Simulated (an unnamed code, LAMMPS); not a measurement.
# Settings and their price: glassy 75Sc2O3-25SiO2 (mol %) (72 atoms)

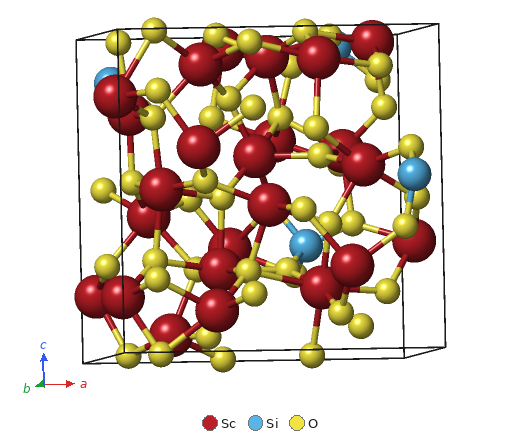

The cell (scandium red, silicon blue, oxygen yellow). Bonds to atoms that aren't drawn are left out. Some periodic images of atoms are drawn too.

Density of this cell: 3.40 g/cm³. The cell holds 72 atoms: 24 Sc, 4 Si and 44 O. Cell: a = 9.748 Å, b = 9.748 Å, c = 9.748 Å, α = 90.0°, β = 90.0°, γ = 90.0°. 72 atoms (24 Sc, 4 Si, 44 O) placed at random at 3.36 g/cm³, melted at 4000 K for 10 ps at fixed volume with the Morse and Coulomb pair potential with partial charges (Pedone, Malavasi, Menziani, Cormack and Segre, J. Phys. Chem. B 110, 11780 (2006)). Quenched from 4000 K to 300 K at 20 K/ps and fixed volume, held 10 ps at zero pressure.

Geometry: as in the input.

Reference run: Kohn-Sham DFT, PBE, PAW (set soft_2), plane waves (unnamed code), cutoff 420 eV, Γ point, gaussian smearing of 0.05 eV.

- r.m.s. force component: 0.8315 eV/Å
- pressure: -0.2168 GPa
- gap (highest filled to lowest empty level): 3.211 eV
- SCF cycles: 10
- time: 15 s on 4 threads of Arm Neoverse V1, shared host

Q: Estimate how much each variant changes the results, and its time and memory.
- k-mesh 2×2×2
- rPW86 exchange with PBE correlation+rVV10
- cutoff 200 eV
- support functions medium
- functional BLYP
- charge +1 (smearing 0.025 eV, spin polarised)
- functional PBEsol
- JTH PAW set (1380 eV)

Differences are against the plane-wave reference (Kohn-Sham DFT, PBE, PAW (set soft_2), plane waves), whose r.m.s. force component is 0.831 eV/Å. Energies are set beside the reference only for runs with its functional, potentials and electron count. The program adds a Pulay correction for the finite basis to its stress, so pressure follows the cutoff otherwise than in a code without one. Times are for 4 threads of Arm Neoverse V1, shared host. The reference's time includes grids, which some other runs skip.

| run | Δ force, r.m.s. (meV/Å) | share of r.m.s. force (%) | Δ energy (meV/atom) | Δ pressure (GPa) | Δ gap (eV) | cycles | time | host memory (GiB) |
| --- | --- | --- | --- | --- | --- | --- | --- | --- |
| reference | - | - | - | - | - | 10 | 15 s | 1.2 |
| k-mesh 2×2×2 | 16.5 | 1.99 | -2.25 | 0.0013 | -0.0756 | 10 | 2.3 min | 6.1 |
| rPW86 exchange with PBE correlation+rVV10 | 63.9 | 7.68 | - | 0.651 | -0.0365 | 10 | 23 s | 1.5 |
| cutoff 200 eV | 370 | 44.6 | 4372 | -3.45 | -0.0427 | 12 | 7.1 s | 0.63 |
| support functions medium | 0.55 | 0.0661 | -4.80 | 0.0056 | -3.0e-4 | 14 | 2.7 min | 2.8 |
| functional BLYP | 43.6 | 5.24 | - | 3.28 | -0.0125 | 10 | 15 s | 1.3 |
| charge +1 (smearing 0.025 eV, spin polarised) | 142 | 17.0 | - | - | - | 33 | 63 s | 2.1 |
| functional PBEsol | 46.1 | 5.55 | - | -4.60 | -0.0239 | 10 | 14 s | 1.3 |
| JTH PAW set (1380 eV) | 57.8 | 6.95 | - | 0.0609 | 8.0e-4 | 14 | 100 s | 7.4 |

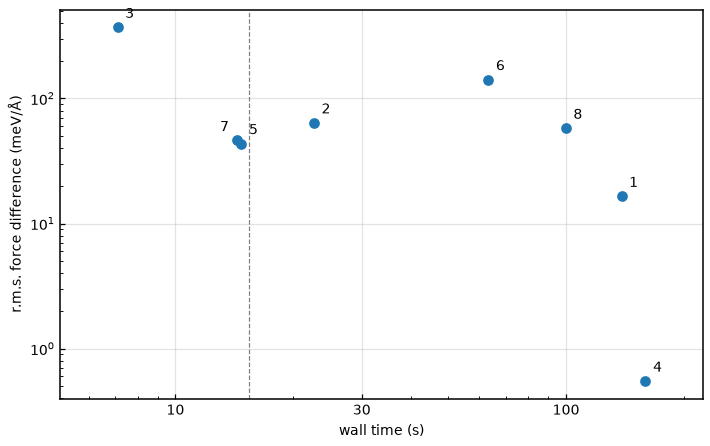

Force difference from the reference against wall time; the dashed line marks the reference's time. Points: 1 k-mesh 2×2×2; 2 rPW86 exchange with PBE correlation+rVV10; 3 cutoff 200 eV; 4 support functions medium; 5 functional BLYP; 6 charge +1 (smearing 0.025 eV, spin polarised); 7 functional PBEsol; 8 JTH PAW set (1380 eV).

Among the changes of functional, dispersion, potentials or spin set against this reference, rPW86 exchange with PBE correlation+rVV10 moves the forces most, by 64 meV/Å r.m.s. (7.7 %). Among numerical settings the force difference runs from 0.55 meV/Å (support functions medium) to 370 meV/Å (cutoff 200 eV). The tighter setting k-mesh 2×2×2 moves forces by 2.0 %, so the reference isn't converged in that respect. At 72 atoms the run with support functions medium takes roughly 10 times the time of plane waves (whose run also made extra analyses, so the like-for-like ratio is larger), in 14 SCF cycles against 10. In energy the support functions at preset levels lie below plane waves at 420 eV. Their grid holds more waves than that cutoff, so part of the difference is likely the reference's own basis error. 

[Hosts, paths, dates, database ids (printed as entryN), source tags and the programs' standing remarks are cut or masked in the printed files.]
